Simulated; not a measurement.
**solid I2 (Cmce): relaxation for a chemical potential**

A reference phase for chemical potentials: solid I2 (Cmce).

Main program and level: unnamed code; plane-wave PAW DFT, PBE; relaxation of a reference phase for chemical potentials; PAW set soft_1.

### 1. The structure

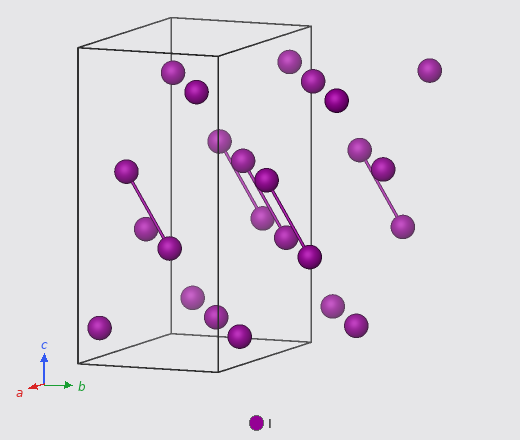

The cell as given, slightly off an axis (iodine purple). 1×2×1 cells are drawn. This picture shows the conventional cell, with its axes. Bonds to atoms that aren't drawn are left out. Some periodic images of atoms are drawn too.

### 2. Reference phase

Lattice and positions are set free, within the symmetry that the program keeps.

Contents of pbe/input.yaml:

```yaml
crystal:
  lattice:
    - [3.57945, -2.34575, 0.0]
    - [3.57945, 2.34575, 0.0]
    - [0.0, 0.0, 9.8014]
  atoms:
    - { symbol: I, position: [0.845997, 0.154003, 0.117423] }
    - { symbol: I, position: [0.654003, 0.345997, 0.617423] }
    - { symbol: I, position: [0.154003, 0.845997, 0.882577] }
    - { symbol: I, position: [0.345997, 0.654003, 0.382577] }
basis:
  ecutwfc: 420
  xc_grid: 2
hamiltonian:
  xc: pbe
  pseudopotentials: { kind: paw, paw: { folder: soft_1 } }
kpoints:
  mp_grid: { grid: [7, 7, 3] }
scf:
  occupations: { method: fermi_dirac, width: 0.01 }
  max_iter: 150
output:
  forces: true
  stress: true
relax:
  f_tol: 0.01
  max_steps: 60
  cell: {}
checkpoint:
  write: "../pbe.run"
  compress: false
  write_wavefunctions: false
  write_every: 100000
```

On the command line:

```sh
$ dft run input.yaml --threads 2 --pin off --max-ram 7536MiB --backend cpu --events-out ev --progress --plain --runs-dir out
```

Numbers of over 12 decimals in the logs are rounded to 6 here.

Log:

```text
[... repeated set-up lines and file paths are left out, and long positions are rounded to six places ...]
Engine: dft, aarch64-unknown-linux-gnu
Pseudopotentials: kind: paw
Pseudopotential: I, paw, valence charge 17, recommended cutoff 420 eV (normal), soft_1/I.paw
Functional definition: PBE
  parameter kappa = 0.804
  parameter beta = 0.066725
  exchange = pbe_x(kappa = kappa, mu = beta*pi^2/3)
  correlation = pbe_c(beta = beta)
Crystal: 4 atoms, lattice volume = 164.595 Å³
Basis set: ecut = 420 eV, 3205 PW (Γ), exchange–correlation on 60×60×144 points (8 copies of the dense FFT grid, shifted against one another)
Bands: 41, of which v1, the nominal top of the filled ones, is band 34 counted from 1 (33 counted from 0)
Symmetry: 8 space group operations
Space group: Cmce (ITA 64), of the structure as read, at distance tolerance 5.5e-5 Å
k-points: 32 of 147
Non-local potential: I, projectors of the file, l = 0: 2, l = 1: 2, l = 2: 2, l = 3: 1
PAW form: soft (Blöchl's): semilocal exchange-correlation on the pseudo side does not see the compensation charge
PAW one-centre angular grid: I, 590 points (default); XC on 64 Gauss nodes
Initial density: superposition of atomic densities (chi_scale 0.1, normalization cell)
Initial wavefunctions: pseudopotential atomic-orbital guess
Functional: x = pbe(κ = 0.804, μ = 0.219515), c = pbe(β = 0.066725)
SCF iter   1: F=—  HF=-30052.108068 eV  |F-HF|=—  |Δ(HF+E_count)|=         —  Δρ=2.24e-2  dr2=7.12e-1  ethr=3.10e-3  ⟨swp⟩=9.5  Hψ=6381  notcnv=0  defer=1
preconditioner: auto → Resta (q_TF=auto, 2.355 Å⁻¹)  ε∞=3.2  [insulator: Δε(μ)=1.388 eV  Ē_g=10.216 eV  σ=0.010 eV  W_gap=1.00  n_scr=36 (ndim 8)  ℏωp=15.3 eV  f_vac=0.030  D(μ)=0.00/eV (n_scr^D=0)  ε∞_Penn≈3.2]
SCF iter   2: F=—  HF=-30051.935830 eV  |F-HF|=—  |Δ(HF+E_count)|=   1.72e-1  Δρ=1.20e-2  dr2=2.12e-1  ethr=1.05e-3  ⟨swp⟩=2.8  Hψ=1771  notcnv=0  defer=64
SCF iter   3: F=—  HF=-30051.872874 eV  |F-HF|=—  |Δ(HF+E_count)|=   6.30e-2  Δρ=1.20e-3  dr2=1.82e-3  ethr=3.11e-4  ⟨swp⟩=3.2  Hψ=2021  notcnv=0  defer=64
SCF iter   4: F=—  HF=-30051.874181 eV  |F-HF|=—  |Δ(HF+E_count)|=   1.31e-3  Δρ=4.83e-4  dr2=3.79e-4  ethr=2.67e-6  ⟨swp⟩=3.7  Hψ=2747  notcnv=0  defer=64
SCF iter   5: F=—  HF=-30051.874421 eV  |F-HF|=—  |Δ(HF+E_count)|=   2.40e-4  Δρ=1.15e-4  dr2=2.35e-5  ethr=5.58e-7  ⟨swp⟩=2.0  Hψ=1855  notcnv=0  defer=64
SCF iter   6: F=—  HF=-30051.874418 eV  |F-HF|=—  |Δ(HF+E_count)|=   3.20e-6  Δρ=3.43e-5  dr2=2.17e-6  ethr=3.46e-8  ⟨swp⟩=2.0  Hψ=1703  notcnv=0  defer=64
SCF iter   7: F=—  HF=-30051.874420 eV  |F-HF|=—  |Δ(HF+E_count)|=   2.76e-6  Δρ=1.28e-5  dr2=2.12e-7  ethr=3.19e-9  ⟨swp⟩=2.9  Hψ=2364  notcnv=0  defer=64
SCF iter   8: F=-30051.874420 eV  HF=-30051.874420 eV  |F-HF|=5.98e-9  |Δ(HF+E_count)|=   2.27e-8  Δρ=2.88e-6  dr2=1.21e-8  ethr=1.47e-10  ⟨swp⟩=5.0  Hψ=4379  notcnv=0
SCF 1 converged in 8 iterations: F = -30051.874420 eV  dr2 = 1.21e-8
  greatest PAW one-centre occupation: 0.999 electrons in one spin orbital (limit 2), on the I atom at site 3 (counted from 0), in its partial waves of l = 2
relax step   1: F+E_penalty+E_count = -30051.87442049 eV  Δ(F+E_penalty+E_count) = +0.000e0 eV  max|allowed force component| = 4.979e-1 eV/Å  Δτ_max = 0.0000 Å  P = +1.573 GPa  Ω = 164.595 Å³  (8 SCF iters, dr2 threshold 1.00e-7 eV, accepted)
[... the SCF cycles and remarks between the steps are left out from here to the last step ...]
relax step   2: F+E_penalty+E_count = -30051.98234188 eV  Δ(F+E_penalty+E_count) = -1.079e-1 eV  max|allowed force component| = 4.663e-2 eV/Å  Δτ_max = 0.0585 Å  P = +0.309 GPa  Ω = 174.896 Å³  energy of the carried Pulay correction = -8.105e-4 eV  (6 SCF iters, dr2 threshold 4.00e-7 eV, accepted)
relax step   3: F+E_penalty+E_count = -30052.02002862 eV  Δ(F+E_penalty+E_count) = -3.769e-2 eV  max|allowed force component| = 4.601e-2 eV/Å  Δτ_max = 0.0333 Å  P = +0.015 GPa  Ω = 180.993 Å³  energy of the carried Pulay correction = -1.267e-3 eV  (5 SCF iters, dr2 threshold 4.00e-7 eV, accepted)
relax step   4: F+E_penalty+E_count = -30052.02697518 eV  Δ(F+E_penalty+E_count) = -6.947e-3 eV  max|allowed force component| = 5.199e-2 eV/Å  Δτ_max = 0.0302 Å  P = +0.518 GPa  Ω = 182.642 Å³  energy of the carried Pulay correction = -1.388e-3 eV  (5 SCF iters, dr2 threshold 4.00e-7 eV, accepted)
relax step   5: F+E_penalty+E_count = -30052.03653846 eV  Δ(F+E_penalty+E_count) = -9.563e-3 eV  max|allowed force component| = 2.483e-2 eV/Å  Δτ_max = 0.0161 Å  P = +0.021 GPa  Ω = 185.917 Å³  energy of the carried Pulay correction = -1.625e-3 eV  (5 SCF iters, dr2 threshold 4.00e-7 eV, accepted)
relax step   6: F+E_penalty+E_count = -30052.03765871 eV  Δ(F+E_penalty+E_count) = -1.120e-3 eV  max|allowed force component| = 6.654e-3 eV/Å  Δτ_max = 0.0179 Å  P = +0.042 GPa  Ω = 186.621 Å³  energy of the carried Pulay correction = -1.675e-3 eV  (5 SCF iters, dr2 threshold 3.85e-8 eV, accepted)
relax step   7: F+E_penalty+E_count = -30052.03776612 eV  Δ(F+E_penalty+E_count) = -1.074e-4 eV  max|allowed force component| = 4.884e-3 eV/Å  Δτ_max = 0.0014 Å  P = +0.001 GPa  Ω = 187.250 Å³  energy of the carried Pulay correction = -1.720e-3 eV  (4 SCF iters, dr2 threshold 9.03e-9 eV, accepted)
relax step   8: F+E_penalty+E_count = -30052.04655337 eV  Δ(F+E_penalty+E_count) = -8.787e-3 eV  max|allowed force component| = 5.212e-3 eV/Å  Δτ_max = 0.0000 Å  P = +0.095 GPa  Ω = 187.250 Å³  stress off target by 2.60e-1 GPa  SCF on the basis re-selected at this cell (its energy is not comparable with the rows above)  (8 SCF iters)
relax step   9: F+E_penalty+E_count = -30052.05052938 eV  Δ(F+E_penalty+E_count) = -3.976e-3 eV  max|allowed force component| = 6.539e-3 eV/Å  Δτ_max = 0.0015 Å  P = +0.067 GPa  Ω = 190.281 Å³  energy of the carried Pulay correction = -1.811e-4 eV  (5 SCF iters, dr2 threshold 1.69e-7 eV, accepted)
relax step  10: F+E_penalty+E_count = -30052.05246685 eV  Δ(F+E_penalty+E_count) = -1.937e-3 eV  max|allowed force component| = 1.237e-1 eV/Å  Δτ_max = 0.0229 Å  P = +0.148 GPa  Ω = 197.692 Å³  energy of the carried Pulay correction = -6.464e-4 eV  (6 SCF iters, dr2 threshold 9.46e-8 eV, accepted)
relax step  11: F+E_penalty+E_count = -30052.05706948 eV  Δ(F+E_penalty+E_count) = -4.603e-3 eV  max|allowed force component| = 2.067e-2 eV/Å  Δτ_max = 0.0240 Å  P = +0.024 GPa  Ω = 201.974 Å³  energy of the carried Pulay correction = -9.679e-4 eV  (5 SCF iters, dr2 threshold 4.00e-7 eV, accepted)
relax step  12: F+E_penalty+E_count = -30052.05727336 eV  Δ(F+E_penalty+E_count) = -2.039e-4 eV  max|allowed force component| = 2.202e-3 eV/Å  Δτ_max = 0.0018 Å  P = -0.007 GPa  Ω = 203.612 Å³  energy of the carried Pulay correction = -1.090e-3 eV  (5 SCF iters, dr2 threshold 2.67e-8 eV, accepted)
relax step  13: F+E_penalty+E_count = -30052.05728336 eV  Δ(F+E_penalty+E_count) = -1.001e-5 eV  max|allowed force component| = 1.240e-3 eV/Å  Δτ_max = 0.0015 Å  P = -0.004 GPa  Ω = 203.822 Å³  energy of the carried Pulay correction = -1.103e-3 eV  (6 SCF iters, accepted)
Basis set: ecut = 420 eV, 3997 PW (Γ), exchange–correlation on 72×72×144 points (8 copies of the dense FFT grid, shifted against one another)
iter 1 solved again at ethr=5.44e-7 eV; its pass at ethr=3.10e-3 eV (dr2=3.70e-4 eV) is discarded
SCF iter   1: F=—  HF=-30052.026265 eV  |F-HF|=—  |Δ(HF+E_count)|=         —  Δρ=6.06e-4  dr2=2.60e-5  ethr=5.44e-7  ⟨swp⟩=4.8  Hψ=10031  notcnv=0
SCF iter   2: F=—  HF=-30052.049507 eV  |F-HF|=—  |Δ(HF+E_count)|=   2.32e-2  Δρ=3.05e-4  dr2=4.85e-6  ethr=3.83e-8  ⟨swp⟩=3.7  Hψ=2372  notcnv=0
SCF iter   3: F=—  HF=-30052.058026 eV  |F-HF|=—  |Δ(HF+E_count)|=   8.52e-3  Δρ=6.25e-5  dr2=5.28e-7  ethr=7.13e-9  ⟨swp⟩=2.5  Hψ=2030  notcnv=0
SCF iter   4: F=—  HF=-30052.058478 eV  |F-HF|=—  |Δ(HF+E_count)|=   4.52e-4  Δρ=5.48e-6  dr2=5.18e-8  ethr=7.77e-10  ⟨swp⟩=2.1  Hψ=1944  notcnv=0
SCF iter   5: F=—  HF=-30052.058480 eV  |F-HF|=—  |Δ(HF+E_count)|=   2.26e-6  Δρ=1.85e-6  dr2=1.34e-8  ethr=7.61e-11  ⟨swp⟩=2.0  Hψ=1760  notcnv=0
SCF iter   6: F=—  HF=-30052.058481 eV  |F-HF|=—  |Δ(HF+E_count)|=   8.29e-8  Δρ=6.54e-7  dr2=1.99e-9  ethr=1.98e-11  ⟨swp⟩=2.0  Hψ=1760  notcnv=0
SCF iter   7: F=—  HF=-30052.058481 eV  |F-HF|=—  |Δ(HF+E_count)|=   3.31e-9  Δρ=2.43e-7  dr2=2.64e-10  ethr=2.93e-12  ⟨swp⟩=2.0  Hψ=1799  notcnv=0
SCF iter   8: F=-30052.058481 eV  HF=-30052.058481 eV  |F-HF|=1.09e-11  |Δ(HF+E_count)|=  6.40e-10  Δρ=5.57e-8  dr2=1.19e-11  ethr=1.00e-12  ⟨swp⟩=5.0  Hψ=4384  notcnv=0
SCF 14 converged in 8 iterations: F = -30052.058481 eV  dr2 = 1.19e-11
relax step  14: F+E_penalty+E_count = -30052.05848058 eV  Δ(F+E_penalty+E_count) = -1.197e-3 eV  max|allowed force component| = 9.704e-4 eV/Å  Δτ_max = 0.0000 Å  P = -0.001 GPa  Ω = 203.822 Å³  stress off target by 1.73e-2 GPa  SCF on the basis re-selected at this cell (its energy is not comparable with the rows above)  (8 SCF iters)
basis re-selected at this cell: Δ(F+E_penalty+E_count) = -1.197e-3 eV, ΔP = +0.002 GPa vs the last step (what re-selecting the basis moved, of the pressure what is left beyond the Pulay correction that the steps carried, after the strain that the cell walked [...]
SCF converged after 8 iterations
Free energy (F): -30052.058481 eV
Harris-Foulkes:  -30052.058481 eV  (|F-HF|=1.09e-11)
Internal energy: -30052.058481 eV  (E = F + TS)
E sigma→0 (E₀):  -30052.058481 eV
Fermi energy:    3.627878 eV
--- Per-component energies (eV) ---
  E_band       = -1705.736966
  E_kinetic    = 633.248791
  E_local      = -9911.299344  (includes V_loc(G=0)·N_el)
  E_nonlocal   = 452.104434
  E_hartree    = 4428.982367
  E_xc         = -431.242486
  E_vxc        = -443.125261  (∫ρ·V_xc dr)
  E_paw        = -19123.754152  (= ΣΔE_a)
  E_vpaw       = -1294.620183  (= ΣTr[D̂ρ^β])
  E_aug_tail   = -0.009882  (compensation charges beyond the density's cutoff)
  E_ewald      = -6100.088209
  E_smearing   = -0.000000  (= −TS)
  E_closure    = 0.000000  (closes the sum)
  Σ components = -30052.058481   (vs F -30052.058481, Δ=0.00e0)
--- Forces (eV/Å), atoms counted from 1 ---
  atom   1  I     -0.00000000     0.00059312     0.00097044
  atom   2  I      0.00000000    -0.00059312     0.00097044
  atom   3  I      0.00000000    -0.00059312    -0.00097044
  atom   4  I     -0.00000000     0.00059312    -0.00097044
  max |Σ_I F_I| component: 1.73e-18 eV/Å
--- Stress (GPa, compression-positive) ---
        0.017317       0.000000       0.000000
        0.000000      -0.005782       0.000000
        0.000000       0.000000      -0.015101
  P = ⅓ Tr σ = -0.0012 GPa (-0.012 kbar)
--- Relaxed structure (12 steps of the walk, 12 accepted, 2 SCFs on fresh bases) ---
  F+E_penalty+E_count = -30052.05848058 eV   max|allowed force component| = 9.704e-4 eV/Å   (the final SCF, on the basis selected at the relaxed cell)
  cell:  # Å, volume = 203.8220 Å³
    - [4.490692, -2.311095, 0]
    - [4.490692, 2.311095, 0]
    - [0, 0, 9.819516]
  atoms:
    - { symbol: I, position: [0.840457, 0.159543, 0.121970] }
    - { symbol: I, position: [0.659543, 0.340457, 0.621970] }
    - { symbol: I, position: [0.159543, 0.840457, 0.878030] }
    - { symbol: I, position: [0.340457, 0.659543, 0.378030] }
```

Wall time 1.7 min (2 threads of Arm Neoverse V2, shared host); peak memory 0.53 GiB.

Relaxation path:

```
step  energy less that of the first step (eV)  largest force component (eV/Å)  pressure (GPa)  volume (Å³)
   1                                   0.0000                          0.4979            1.57       164.59
   2                                  -0.1079                          0.0466            0.31       174.90
   3                                  -0.1456                          0.0460            0.02       180.99
   4                                  -0.1526                          0.0520            0.52       182.64
   5                                  -0.1621                          0.0248            0.02       185.92
   6                                  -0.1632                          0.0067            0.04       186.62
   7                                  -0.1633                          0.0049            0.00       187.25
   8                                  -0.1721                          0.0052            0.10       187.25
   9                                  -0.1761                          0.0065            0.07       190.28
  10                                  -0.1780                          0.1237            0.15       197.69
  11                                  -0.1826                          0.0207            0.02       201.97
  12                                  -0.1829                          0.0022           -0.01       203.61
  13                                  -0.1829                          0.0012            0.00       203.82
 14*                                  -0.1841                          0.0010            0.00       203.82
```

Relaxation steps marked * repeat the geometry before them on a plane-wave basis chosen anew for their cell, so energy and pressure can jump there. The log counts 2 steps on a newly chosen plane-wave basis, not all of them marked here; energy and pressure can jump at such steps.

Forces are held to the 8 operations that the run works with; a distortion that breaks them can't arise in this run.

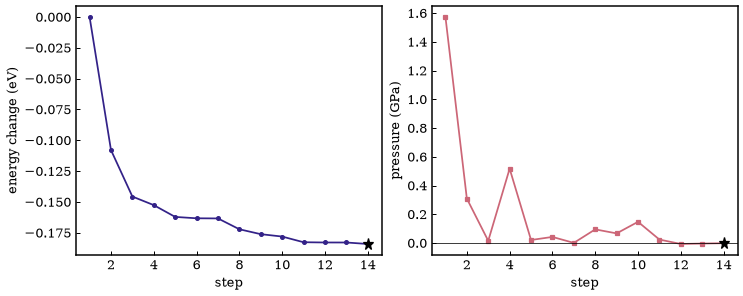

Energy and pressure along the relaxation. Stars mark steps on a basis chosen anew.

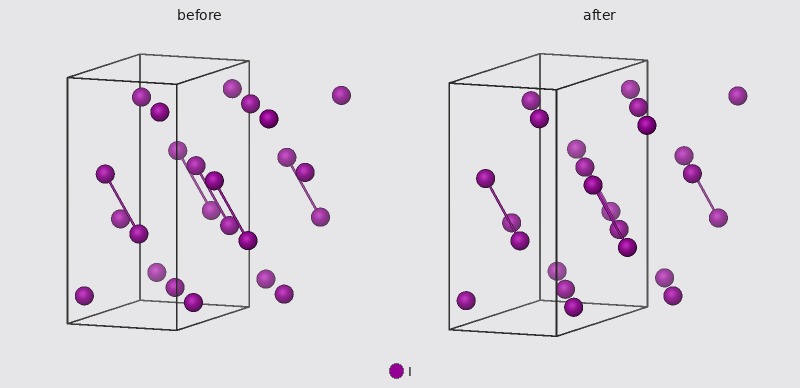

Before and after, at one scale. Bonds to atoms that aren't drawn are left out.

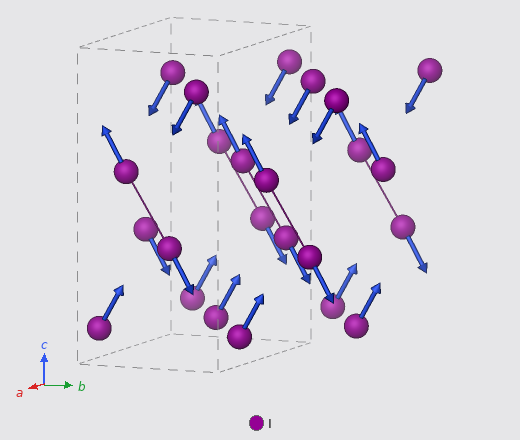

Displacements in the relaxation, exaggerated, measured against the changing cell; the longest in the cell stands for 0.05 Å. Bonds to atoms that aren't drawn are left out. 1×2×1 conventional cells are drawn. Some periodic images of atoms are drawn too.

```
     cell as run  before  after   change
           a (Å)   4.280  5.050  +18.0 %
           b (Å)   4.280  5.050  +18.0 %
           c (Å)   9.801  9.820   +0.2 %
           γ (°)   66.48  54.46  -18.1 %
volume (Å³/atom)   41.15  50.96  +23.8 %
```

The atoms that moved most (Å, as changes of fractional coordinates times the final cell):

```
atom     dx      dy      dz  length
  I2  0.000  -0.026   0.045   0.051
  I3  0.000  -0.026  -0.045   0.051
  I4  0.000   0.026  -0.045   0.051
  I1  0.000   0.026   0.045   0.051
```

Final coordinates:

```xyz
4
Lattice="4.4907 -2.3111 0.0000 4.4907 2.3111 0.0000 0.0000 0.0000 9.8195" Properties=species:S:1:pos:R:3 pbc="T T T"
I     4.4907   -1.5737    1.1977
I     4.4907   -0.7374    6.1074
I     4.4907    1.5737    8.6218
I     4.4907    0.7374    3.7121
```

Numbers from this step:

| Quantity | Value |
| --- | --- |
| energy per atom on the program's zero | -7513.0146 eV |

The relaxation ends with a largest force component of 9.7e-4 eV/Å and a pressure of 0.00 GPa.

### 3. Summary of results

```
volume per atom, start and end   : 41.15 and 50.96 Å³
cell vectors at the end, lengths : 5.050, 5.050, 9.820 Å
```

The cell grew by 23.8 % in volume. From the first step to the last the energy fell by 0.184 eV, across changes of basis, and the largest move was 0.05 Å (I2 and 3 other atoms alike). The energy per atom is on the program's own zero and has a meaning only in differences between runs alike. The volume grew by more than 8 %, as that of layered and molecular crystals does without a dispersion term.

[Logs are printed without paths, hosts, clocks, repeated set-up lines and the standing remarks that a program may print on its own settings, such as how far it seeks lower states.]

[Elemental Th, Pa, Ac and Ra were run at their measured lattice, without relaxation.]

[Hosts, paths, dates, database ids (printed as entryN), source tags and the programs' standing remarks are cut or masked in the printed files.]
